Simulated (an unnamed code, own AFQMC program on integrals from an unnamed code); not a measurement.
**NbOF₂ (doublet): AFQMC on the coupled-cluster ladder as a fragment species, def2-TZVP**

How near does AFQMC come to the top of the ladder for NbOF₂ (doublet)?

The runs use the unnamed code, Gaussian basis, and an in-house AFQMC program on its integrals; all values are calculated; def2-TZVP, frozen cores.

To be run: PBE (unrestricted); r2SCAN (unrestricted); PBE0 (unrestricted); CCSD(T) on UHF; B3LYP (unrestricted); CCSD(T) on UHF; wB97M-V (unrestricted); B2PLYP (unrestricted); CCSD(T) on UHF; Phaseless AFQMC, CISD trial on UHF.

1 further run of the same task is left out (it didn't finish).

## 1. The system

The geometry is a PBE0/def2-SVP stationary point (not a proven minimum). No spin-orbit coupling is included. Elements past krypton take def2 core potentials.

4 atoms, charge 0, spin multiplicity 2.

Atoms are counted from 1 here; the program's logs count them from 0.

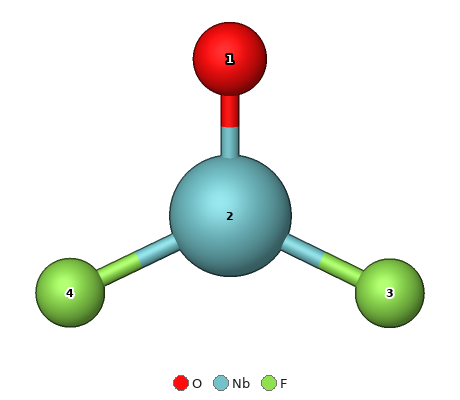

The structure; oxygen red, niobium teal, fluorine green; atoms are numbered from 1 in the order of the file.

## 2. PBE (unrestricted)

in.yaml reads:

```yaml
crystal:
  periodic: [false, false, false]
  atoms:
    - {symbol: O, position_ang: [0.503928, -1.003309, 1.316022]}
    - {symbol: Nb, position_ang: [0.105422, 0.208809, 0.214879]}
    - {symbol: F, position_ang: [-1.523271, 1.064363, 0.572563]}
    - {symbol: F, position_ang: [1.566421, 0.880938, -0.747563]}
basis:
  gaussian: {orbitals: def2-TZVP}
magnetization: {spin_polarized: true, initial_magnetization: 1}
hamiltonian: {xc: {name: PBE}}
output: {orbitals: {seedname: orbitals}}
```

The run is started by

```bash
> dft run in.yaml --threads 1 --pin off --events-out ev --progress --plain --max-ram 8192MiB --backend cpu
```

The log of the run:

```text
Functional definition: PBE
  name "PBE"
  cite "Perdew, Burke & Ernzerhof, Phys. Rev. Lett. 77, 3865 (1996) doi:10.1103/PhysRevLett.77.3865"
  parent pbe
  parameter kappa = 0.804
  parameter beta = 0.06672455060314922
  exchange = pbe_x(kappa = kappa, mu = beta*pi^2/3)
  correlation = pbe_c(beta = beta)
781 factors; their error is unknown
mean field evaluation 1: about -9019.7632 eV, gradient 6.5e1 eV
mean field evaluation 2: about -8768.3251 eV, gradient 2.2e2 eV
mean field evaluation 4: about -9023.0582 eV, gradient 5.5e1 eV
mean field evaluation 8: about -9033.0165 eV, gradient 3.0e-1 eV
mean field evaluation 16: about -9033.0130 eV, gradient 2.9e-4 eV
mean field -9033.01297171 eV, -331.9571039144 hartree, gradient 9.9e-6 eV, S^2 0.753381; 1 other end points of the search recorded, 0 dependent functions left out
reference -9033.01303965 eV, -331.9571064110 hartree; 20, 19 occupied and 113, 114 virtual orbitals, 781 factors
Total energy: -9033.01303965 eV, -331.9571064110 hartree
```

Run time: 4.4 s. Hardware: 1 thread of AMD EPYC 7R13 (Zen 3), shared host; peak memory 5.3 GiB.

From the report: ⟨S²⟩ of the determinant 0.753 (pure doublet: 0.75).

## 3. r2SCAN (unrestricted)

in.yaml, as its differences from that of step 2:

```diff
@@ -10,3 +10,2 @@
 magnetization: {spin_polarized: true, initial_magnetization: 1}
-hamiltonian: {xc: {name: PBE}}
-output: {orbitals: {seedname: orbitals}}
+hamiltonian: {xc: {name: r2SCAN}}
```

The command is unchanged.

The log of the run:

```text
Functional definition: r2SCAN
  name "r2SCAN"
  cite "Furness, Kaplan, Ning, Perdew & Sun, J. Phys. Chem. Lett. 11, 8208 (2020) doi:10.1021/acs.jpclett.0c02405"
  cite "Furness, Kaplan, Ning, Perdew & Sun, J. Phys. Chem. Lett. 11, 9248 (2020) doi:10.1021/acs.jpclett.0c03077"
  parent r2scan
  parameter k0 = 0.174
  parameter k1 = 0.065
  parameter a1 = 4.9479
  exchange = r2scan_x(k0 = k0, k1 = k1, a1 = a1)
  correlation = r2scan_c
781 factors; their error is unknown
mean field evaluation 1: about -9024.5950 eV, gradient 6.2e1 eV
mean field evaluation 2: about -8790.3079 eV, gradient 2.1e2 eV
mean field evaluation 4: about -9030.6412 eV, gradient 4.4e1 eV
mean field evaluation 8: about -9037.1111 eV, gradient 1.2e-1 eV
mean field evaluation 16: about -9037.1064 eV, gradient 6.5e-4 eV
mean field -9037.10640012 eV, -332.1075346338 hartree, gradient 6.5e-5 eV, S^2 0.755116; 0 other end points of the search recorded, 0 dependent functions left out
reference -9037.10642487 eV, -332.1075355434 hartree; 20, 19 occupied and 113, 114 virtual orbitals, 781 factors
Total energy: -9037.10642487 eV, -332.1075355434 hartree
```

Wall time 8.5 s (1 thread of AMD EPYC 7R13 (Zen 3), shared host); peak memory 5.3 GiB.

From the report: ⟨S²⟩ of the determinant 0.755 (pure doublet: 0.75).

## 4. PBE0 (unrestricted)

in.yaml, as its differences from that of step 3:

```diff
@@ -10,2 +10,3 @@
 magnetization: {spin_polarized: true, initial_magnetization: 1}
-hamiltonian: {xc: {name: r2SCAN}}
+hamiltonian: {xc: {name: PBE0}}
+output: {orbitals: {seedname: orbitals}}
```

Launched as before.

The log of the run:

```text
Functional definition: PBE0
  name "PBE0"
  cite "Adamo & Barone, J. Chem. Phys. 110, 6158 (1999) doi:10.1063/1.478522"
  cite "Perdew, Burke & Ernzerhof, Phys. Rev. Lett. 77, 3865 (1996) doi:10.1103/PhysRevLett.77.3865"
  parent pbe
  parameter a = 0.25
  parameter kappa = 0.804
  parameter beta = 0.06672455060314922
  exchange = (1 - a)*pbe_x(kappa = kappa, mu = beta*pi^2/3) + a*exact_x
  correlation = pbe_c(beta = beta)
834 factors; their error is unknown
mean field evaluation 1: about -9019.2617 eV, gradient 6.0e1 eV
mean field evaluation 2: about -8843.2386 eV, gradient 2.0e2 eV
mean field evaluation 4: about -9029.2199 eV, gradient 2.6e1 eV
mean field evaluation 8: about -9031.3791 eV, gradient 9.4e-2 eV
mean field evaluation 16: about -9031.4308 eV, gradient 8.0e-4 eV
mean field -9031.43083013 eV, -331.8989612836 hartree, gradient 3.0e-5 eV, S^2 0.754684; 2 other end points of the search recorded, 0 dependent functions left out
reference -9031.43087635 eV, -331.8989629821 hartree; 20, 19 occupied and 113, 114 virtual orbitals, 834 factors
Total energy: -9031.43087635 eV, -331.8989629821 hartree
```

Run time: 5.5 s. Hardware: 1 thread of AMD EPYC 7R13 (Zen 3), shared host; peak memory 5.3 GiB.

From the report: ⟨S²⟩ of the determinant 0.755 (pure doublet: 0.75).

## 5. CCSD(T) on UHF

in.yaml, as its differences from that of step 4:

```diff
@@ -10,3 +10,2 @@
 magnetization: {spin_polarized: true, initial_magnetization: 1}
-hamiltonian: {xc: {name: PBE0}}
-output: {orbitals: {seedname: orbitals}}
+correlation: {method: ccsd_t, electrons: outside_noble_gas, hamiltonian_folder: ham}
```

The run is started by

```bash
> dft run in.yaml --threads 1 --pin off --events-out ev --progress --plain --max-ram 24576MiB --backend cuda --devices 0, --max-vram 18GiB
```

The log of the run (excerpt; [...] marks lines left out):

```text
Functional definition: HF
  name "HF"
  cite "Fock, Z. Phys. 61, 126 (1930) doi:10.1007/BF01340294"
  parent pbe
[...]
981 factors; integrals over basis functions are off by at most 6.7e-4 eV
[...]
mean field -8990.55023992 eV, -330.3966273034 hartree, gradient 3.1e-6 eV, S^2 0.779762; 10 other end points of the search recorded, 0 dependent functions left out
determinant -8990.55023992 eV, -330.3966273034 hartree, with singles and doubles -9014.37977168 eV, -331.2723464433 hartree
determinant -8989.72673687 eV, -330.3663641242 hartree, with singles and doubles -9013.37250341 eV, -331.2353300169 hartree
determinant -8988.55472507 eV, -330.3232934851 hartree, with singles and doubles -9012.15172521 eV, -331.1904672456 hartree
determinant -8987.14254827 eV, -330.2713969447 hartree, with singles and doubles -9009.02087700 eV, -331.0754106960 hartree
7 core orbitals not correlated: weight in the atoms' cores, before any rotation towards them, 0.898 or more for the frozen orbitals, at most 0.096 for the correlated occupied ones
reference -8990.55023992 eV, -330.3966273034 hartree; 13, 12 occupied and 113, 114 virtual orbitals, 981 factors
second order -24.66690897 eV of doubles, -0.00000000 eV of singles
cycle   1  -23.79292437 eV  change    -2.6e0 eV  update   3.2e-2
[...]
cycle  11  -23.86746988 eV  change   -1.8e-5 eV  update   9.5e-6
perturbative correction -1.09422393 eV, -0.0402119878 hartree
Total energy: -9015.51193373 eV, -331.3139526312 hartree
```

Run time: 19 s. Hardware: 1 × NVIDIA H100 80GB HBM3 with 1 thread of AMD EPYC 7R13 (Zen 3), shared host; peak host memory 5.3 GiB.

From the report: ⟨S²⟩ of the determinant 0.780 (pure doublet: 0.75); correlation -24.9617 eV; T1 0.026; largest double amplitude 0.05.

This run also writes the integrals to the folder ham.

## 6. B3LYP (unrestricted)

in.yaml, as its differences from that of step 5:

```diff
@@ -10,2 +10,2 @@
 magnetization: {spin_polarized: true, initial_magnetization: 1}
-correlation: {method: ccsd_t, electrons: outside_noble_gas, hamiltonian_folder: ham}
+hamiltonian: {xc: {name: B3LYP}}
```

The run is started by

```bash
> dft run in.yaml --threads 1 --pin off --events-out ev --progress --plain --max-ram 8192MiB --backend cpu
```

The log of the run (excerpt; [...] marks lines left out):

```text
Functional definition: B3LYP
  name "B3LYP"
  cite "Stephens, Devlin, Chabalowski & Frisch, J. Phys. Chem. 98, 11623 (1994) doi:10.1021/j100096a001"
  cite "Becke, Phys. Rev. A 38, 3098 (1988) doi:10.1103/PhysRevA.38.3098"
  cite "Lee, Yang & Parr, Phys. Rev. B 37, 785 (1988) doi:10.1103/PhysRevB.37.785"
  cite "Vosko, Wilk & Nusair, Can. J. Phys. 58, 1200 (1980) doi:10.1139/p80-159"
[...]
834 factors; their error is unknown
[...]
mean field -9039.75532881 eV, -332.2048809677 hartree, gradient 5.2e-5 eV, S^2 0.752689; 2 other end points of the search recorded, 0 dependent functions left out
reference -9039.75559052 eV, -332.2048905854 hartree; 20, 19 occupied and 113, 114 virtual orbitals, 834 factors
Total energy: -9039.75559052 eV, -332.2048905854 hartree
```

Wall time 6.5 s (1 thread of AMD EPYC 7R13 (Zen 3), shared host); peak memory 5.3 GiB.

From the report: ⟨S²⟩ of the determinant 0.753 (pure doublet: 0.75).

## 7. CCSD(T) on UHF

in.yaml, as its differences from that of step 6:

```diff
@@ -8,4 +8,4 @@
 basis:
-  gaussian: {orbitals: def2-TZVP}
+  gaussian: {orbitals: def2-TZVPP}
 magnetization: {spin_polarized: true, initial_magnetization: 1}
-hamiltonian: {xc: {name: B3LYP}}
+correlation: {method: ccsd_t, electrons: outside_noble_gas}
```

The run is started by

```bash
> dft run in.yaml --threads 1 --pin off --events-out ev --progress --plain --max-ram 24576MiB --backend cuda --devices 0, --max-vram 18GiB
```

The log of the run (excerpt; [...] marks lines left out):

```text
Functional definition: HF
  name "HF"
  cite "Fock, Z. Phys. 61, 126 (1930) doi:10.1007/BF01340294"
  parent pbe
[...]
1004 factors; integrals over basis functions are off by at most 9.5e-4 eV
[...]
mean field -8990.82421709 eV, -330.4066957785 hartree, gradient 4.0e-6 eV, S^2 0.775403; 10 other end points of the search recorded, 0 dependent functions left out
determinant -8990.82421709 eV, -330.4066957785 hartree, with singles and doubles -9014.92389724 eV, -331.2923426888 hartree
determinant -8989.99906452 eV, -330.3763719810 hartree, with singles and doubles -9013.92739524 eV, -331.2557219155 hartree
determinant -8988.84113395 eV, -330.3338188173 hartree, with singles and doubles -9012.73017120 eV, -331.2117247436 hartree
determinant -8987.38047213 eV, -330.2801404857 hartree, with singles and doubles -9009.56119999 eV, -331.0952671995 hartree
7 core orbitals not correlated: weight in the atoms' cores, before any rotation towards them, 0.896 or more for the frozen orbitals, at most 0.098 for the correlated occupied ones
reference -8990.82421709 eV, -330.4066957785 hartree; 13, 12 occupied and 129, 130 virtual orbitals, 1004 factors
second order -24.91719121 eV of doubles, -0.00000000 eV of singles
cycle   1  -24.03723952 eV  change    -2.5e0 eV  update   3.3e-2
[...]
cycle  11  -24.12053148 eV  change   -1.5e-5 eV  update   1.1e-5
perturbative correction -1.13350621 eV, -0.0416555850 hartree
Total energy: -9016.07825478 eV, -331.3347645458 hartree
```

Run time: 17 s. Hardware: 1 × NVIDIA H100 80GB HBM3 with 1 thread of AMD EPYC 7R13 (Zen 3), shared host; peak host memory 5.3 GiB.

From the report: ⟨S²⟩ of the determinant 0.775 (pure doublet: 0.75); correlation -25.2540 eV; T1 0.027; largest double amplitude 0.05.

## 8. wB97M-V (unrestricted)

in.yaml, as its differences from that of step 7:

```diff
@@ -8,4 +8,5 @@
 basis:
-  gaussian: {orbitals: def2-TZVPP}
+  gaussian: {orbitals: def2-TZVP}
 magnetization: {spin_polarized: true, initial_magnetization: 1}
-correlation: {method: ccsd_t, electrons: outside_noble_gas}
+hamiltonian: {xc: {name: wB97M-V}}
+output: {orbitals: {seedname: orbitals}}
```

The run is started by

```bash
> dft run in.yaml --threads 1 --pin off --events-out ev --progress --plain --max-ram 8192MiB --backend cpu
```

The log of the run (excerpt; [...] marks lines left out):

```text
Functional definition: wB97M-V
  name "wB97M-V"
  cite "Mardirossian & Head-Gordon, J. Chem. Phys. 144, 214110 (2016) doi:10.1063/1.4952647"
  cite "Becke, J. Chem. Phys. 107, 8554 (1997) doi:10.1063/1.475007"
  cite "Vydrov & Van Voorhis, J. Chem. Phys. 133, 244103 (2010) doi:10.1063/1.3521275"
  # Of w^i u^j: cxij and so on, Table III.
[...]
  gx(w, u) = 1 - cx + cx01*u + cx10*w
  gss(w, u) = css00 + css04*u^4 + css10*w + css20*w^2 + css43*w^4*u^3
  gos(w, u) = cos00 + cos10*w + (cos20 + cos21*u)*w^2 + (cos60 + cos61*u)*w^6
[...]
      + integral(e_c_pw_mod_opposite_spin*gos(b97_w_opposite, b97_u_opposite)) + vv10(b, c)
805 factors; their error is unknown
170 factors; integrals over basis functions are off by at most 1.1e-5 eV
[...]
mean field -9034.85706337 eV, -332.0248730328 hartree, gradient 5.5e-5 eV, S^2 0.752604; 2 other end points of the search recorded, 0 dependent functions left out
reference -9034.85713841 eV, -332.0248757905 hartree; 20, 19 occupied and 113, 114 virtual orbitals, 805 factors
Total energy: -9034.85713841 eV, -332.0248757905 hartree
```

Wall time 24 s (1 thread of AMD EPYC 7R13 (Zen 3), shared host); peak memory 5.3 GiB.

From the report: ⟨S²⟩ of the determinant 0.753 (pure doublet: 0.75).

## 9. B2PLYP (unrestricted)

in.yaml, as its differences from that of step 8:

```diff
@@ -10,3 +10,3 @@
 magnetization: {spin_polarized: true, initial_magnetization: 1}
-hamiltonian: {xc: {name: wB97M-V}}
-output: {orbitals: {seedname: orbitals}}
+hamiltonian: {xc: {name: B2PLYP}}
+correlation: {electrons: outside_noble_gas}
```

Launched as before.

The log of the run (excerpt; [...] marks lines left out):

```text
Functional definition: B2PLYP
  name "B2PLYP"
  cite "Grimme, J. Chem. Phys. 124, 034108 (2006) doi:10.1063/1.2148954"
  cite "Becke, Phys. Rev. A 38, 3098 (1988) doi:10.1103/PhysRevA.38.3098"
  cite "Lee, Yang & Parr, Phys. Rev. B 37, 785 (1988) doi:10.1103/PhysRevB.37.785"
[...]
981 factors; integrals over basis functions are off by at most 6.7e-4 eV
[...]
mean field -9022.42549769 eV, -331.5680214206 hartree, gradient 9.0e-6 eV, S^2 0.755762; 2 other end points of the search recorded, 0 dependent functions left out
7 core orbitals not correlated: weight in the atoms' cores, before any rotation towards them, 0.941 or more for the frozen orbitals, at most 0.054 for the correlated occupied ones
reference -9022.42565328 eV, -331.5680271381 hartree; 13, 12 occupied and 113, 114 virtual orbitals, 981 factors
second order -30.79476057 eV of doubles, -0.00000000 eV of singles
Total energy: -9030.74023863 eV, -331.8735825141 hartree
```

Wall time 11 s (1 thread of AMD EPYC 7R13 (Zen 3), shared host); peak memory 5.3 GiB.

From the report: ⟨S²⟩ of the determinant 0.756 (pure doublet: 0.75).

## 10. CCSD(T) on UHF

in.yaml, as its differences from that of step 9:

```diff
@@ -8,5 +8,4 @@
 basis:
-  gaussian: {orbitals: def2-TZVP}
+  gaussian: {orbitals: "def2-QZVPP.json"}
 magnetization: {spin_polarized: true, initial_magnetization: 1}
-hamiltonian: {xc: {name: B2PLYP}}
-correlation: {electrons: outside_noble_gas}
+correlation: {method: ccsd_t, electrons: outside_noble_gas}
```

The run is started by

```bash
> dft run in.yaml --threads 1 --pin off --events-out ev --progress --plain --max-ram 24576MiB --backend cuda --devices 0, --max-vram 18GiB
```

The log of the run (excerpt; [...] marks lines left out):

```text
Functional definition: HF
  name "HF"
  cite "Fock, Z. Phys. 61, 126 (1930) doi:10.1007/BF01340294"
  parent pbe
[...]
1641 factors; integrals over basis functions are off by at most 6.7e-4 eV
[...]
mean field -8991.27125422 eV, -330.4231240900 hartree, gradient 2.6e-6 eV, S^2 0.774134; 9 other end points of the search recorded, 0 dependent functions left out
determinant -8991.27125422 eV, -330.4231240900 hartree, with singles and doubles -9017.39224463 eV, -331.3830527823 hartree
determinant -8990.44738212 eV, -330.3928473489 hartree, with singles and doubles -9016.43815129 eV, -331.3479904985 hartree
determinant -8989.29791600 eV, -330.3506052482 hartree, with singles and doubles -9015.25195511 eV, -331.3043985929 hartree
determinant -8987.81413412 eV, -330.2960772695 hartree, with singles and doubles -9012.02814258 eV, -331.1859256676 hartree
7 core orbitals not correlated: weight in the atoms' cores, before any rotation towards them, 0.894 or more for the frozen orbitals, at most 0.100 for the correlated occupied ones
reference -8991.27125422 eV, -330.4231240900 hartree; 13, 12 occupied and 232, 233 virtual orbitals, 1641 factors
second order -26.93136472 eV of doubles, -0.00000000 eV of singles
cycle   1  -25.83295659 eV  change    -2.7e0 eV  update   3.5e-2
[...]
cycle  11  -25.93439211 eV  change   -2.7e-6 eV  update   1.8e-5
perturbative correction -1.27621095 eV, -0.0468998874 hartree
Total energy: -9018.48185728 eV, -331.4230953084 hartree
```

Wall time 27 s (1 × NVIDIA H100 80GB HBM3 with 1 thread of AMD EPYC 7R13 (Zen 3), shared host); peak host memory 5.3 GiB.

From the report: ⟨S²⟩ of the determinant 0.774 (pure doublet: 0.75); correlation -27.2106 eV; T1 0.026; largest double amplitude 0.04.

## 11. Phaseless AFQMC, CISD trial on UHF

It reads the integrals that the CCSD(T) run on this determinant wrote.

The run is started by

```bash
> afqmc ham --method phaseless --trial cisd --walkers 500 --populations 10 --least-time 60 --time-step 0.005 --steps-per-block 50 --equilibration-blocks 40 --max-blocks 4000 --target-error 0.0003 --factor-cut 1e-05 --start spin_pure --seed 9648 --release-times 0.24,0.48,0.8,1.2 --release-step 0.04 --release-every 5 --taylor-order 6
```

The log of the run:

```text
orbitals 126  electrons 13 12  factors 958 of 981
reference energy -330.39662730 Eh
CCSD correlation -0.87711369 Eh in 17 cycles, weight of the determinant in the CISD state 0.7989
energy of the start -331.267682 Eh
 block  time / (1/Eh)  mean weight  energy / Eh
     1     0.250  0.9981  -331.257428
     2     0.500  1.0008  -331.284350
     3     0.750  1.0007  -331.293396
     4     1.000  0.9990  -331.296876
     5     1.250  1.0001  -331.315425
     6     1.500  0.9974  -331.302046
     7     1.750  1.0024  -331.301742
     8     2.000  1.0006  -331.313705
     9     2.250  0.9999  -331.310994
    10     2.500  1.0009  -331.312187
    17     4.250  0.9991  -331.306952
    25     6.250  0.9999  -331.309829
    33     8.250  1.0022  -331.316238
    41    10.250  1.0026  -331.318037
    49    12.250  0.9976  -331.321267
    57    14.250  1.0017  -331.318359
    65    16.250  0.9997  -331.308056
    73    18.250  0.9980  -331.319543
    81    20.250  0.9966  -331.312766
    89    22.250  0.9998  -331.312968
    97    24.250  0.9992  -331.315561
   105    26.250  1.0009  -331.310127
   113    28.250  1.0021  -331.308966
   121    30.250  1.0003  -331.321442
   129    32.250  1.0025  -331.317610
   137    34.250  1.0006  -331.310569
   145    36.250  0.9985  -331.316120
   153    38.250  1.0002  -331.314718
   161    40.250  0.9999  -331.323816
   169    42.250  0.9975  -331.314471
   177    44.250  1.0016  -331.314887
   185    46.250  1.0020  -331.300305
   193    48.250  1.0004  -331.317833
   201    50.250  1.0014  -331.323162
   209    52.250  0.9975  -331.317493
   217    54.250  1.0003  -331.321728
   225    56.250  0.9993  -331.315587
   233    58.250  1.0011  -331.321728
   241    60.250  1.0022  -331.311824
   249    62.250  0.9985  -331.319313
   257    64.250  1.0016  -331.313084
   265    66.250  1.0008  -331.322008
   273    68.250  1.0005  -331.316404
   281    70.250  0.9990  -331.311441
   289    72.250  0.9994  -331.312653
   297    74.250  0.9997  -331.308521
   305    76.250  1.0020  -331.317744
   313    78.250  0.9984  -331.308302
   321    80.250  1.0012  -331.309167
   329    82.250  0.9993  -331.306962
error from the spread of 10 populations
released: time / (1/Eh)  energy / Eh  error  mean overlap
  0.24  -331.313436  0.000995  0.9889
  0.48  -331.314401  0.001166  0.9896
  0.80  -331.315545  0.001396  0.9772
  1.20  -331.313055  0.001275  0.9631
energy -331.314699 +/- 0.000797 Eh
```

Energy -9015.5322 ± 0.0217 eV. Caveats: constraint bias not in the error; error above the target.

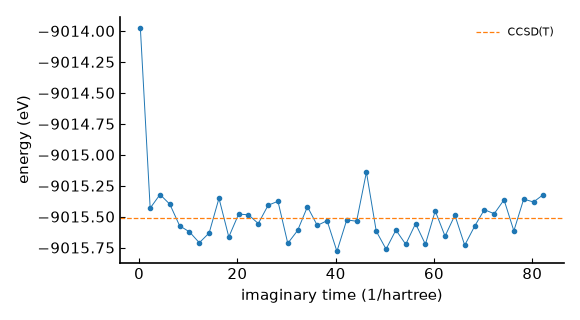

Block energies along the walk.

## 12. AFQMC on the ladder

On the UHF determinant, counted from CCSD(T) (a yardstick, not exact):

| level | energy (eV) | from CCSD(T) (kJ/mol) | statistical error (kJ/mol) |
| --- | --- | --- | --- |
| HF | -8990.5502 | +2408.4 |  |
| MP2 | -9015.2171 | +28.4 |  |
| CCSD | -9014.4177 | +105.6 |  |
| CCSD(T) | -9015.5119 | 0.0 |  |
| Phaseless AFQMC, CISD trial, step 0.005, 500 walkers | -9015.5322 | -2.0 | 2.1 |

The functionals' totals stand on their own zeros and serve differences with other points: PBE -9033.013 eV; r2SCAN -9037.106 eV; PBE0 -9031.431 eV; B3LYP -9039.756 eV; wB97M-V -9034.857 eV; B2PLYP -9030.740 eV.

## 13. What came out

| quantity | value |
| --- | --- |
| Phaseless AFQMC, CISD trial on UHF from CCSD(T) | -2.0 ± 2.1 kJ/mol |

What this shows: On UHF the phaseless walk with the CISD trial lies -2.0 kJ/mol from CCSD(T), within three error bars. Error bars are statistical and leave out the constraint, the time step and what remains of the start. Nb carries a core potential, and spin-orbit coupling is left out.
